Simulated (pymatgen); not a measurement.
# X-ray and neutron powder patterns of LiCrSi₂O₆

LiCrSi₂O₆ in the monoclinic space group C2/c, with a = 9.570 Å, b = 8.582 Å, c = 5.268 Å and β = 110.2°. Both patterns were computed from this one structure by kinematic theory, for Cu Kα₁ radiation (1.5406 Å) and neutrons of 1.494 Å (nuclear scattering alone). The axis d doesn’t depend on the wavelength, so lines of the same planes stand at the same place.

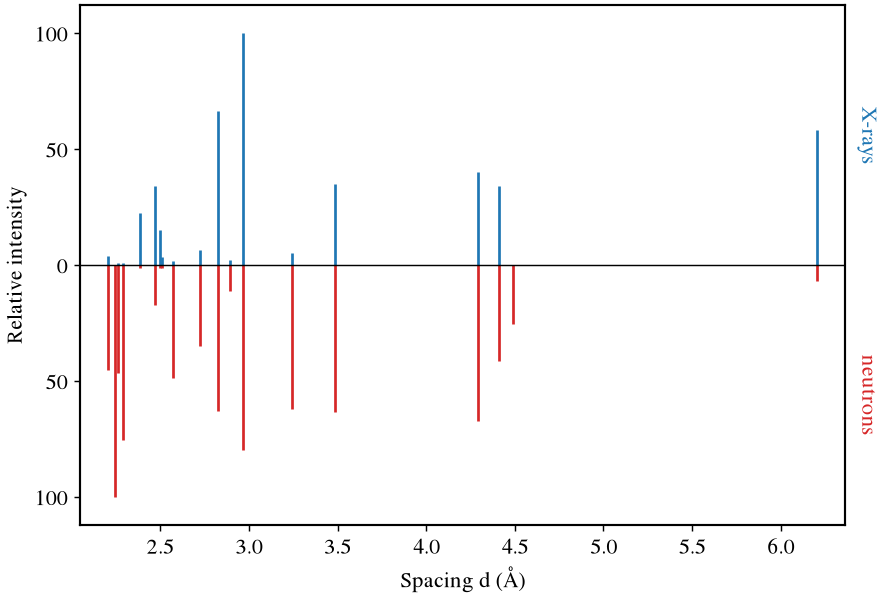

In the range that both cover, (221̄) (d = 2.965 Å) is the strongest line with X-rays and (400) (d = 2.246 Å) with neutrons. (131) goes from 1 % with X-rays to 76 % with neutrons. (110) goes from 58 % with X-rays to 7 % with neutrons. X-rays scatter from electrons, so Cr with 24 of them outweighs Li with 3, and the atoms' scattering falls off towards small d. Neutrons scatter from nuclei, without such a fall-off, and with scattering lengths that have nothing to do with the number of electrons: 3.6 fm for Cr, 4.1 fm for Si, 5.8 fm for O and −1.9 fm for Li. The negative sign of Li means a phase opposite to that of the other nuclei. The X-ray pattern was computed with B factors of 0.9 to 1.2 Å², the neutron pattern with the atoms at rest. Both patterns are scaled to their strongest line in the range shown; lines under about 0.5 % are missing.

Run times and hardware (pymatgen, LiCrSi2O6), all on 1 thread of Arm Neoverse V2, shared host:

| run | wall time |
| --- | --- |
| X-ray powder pattern | 1.6 s |
| neutron powder pattern | 1.3 s |
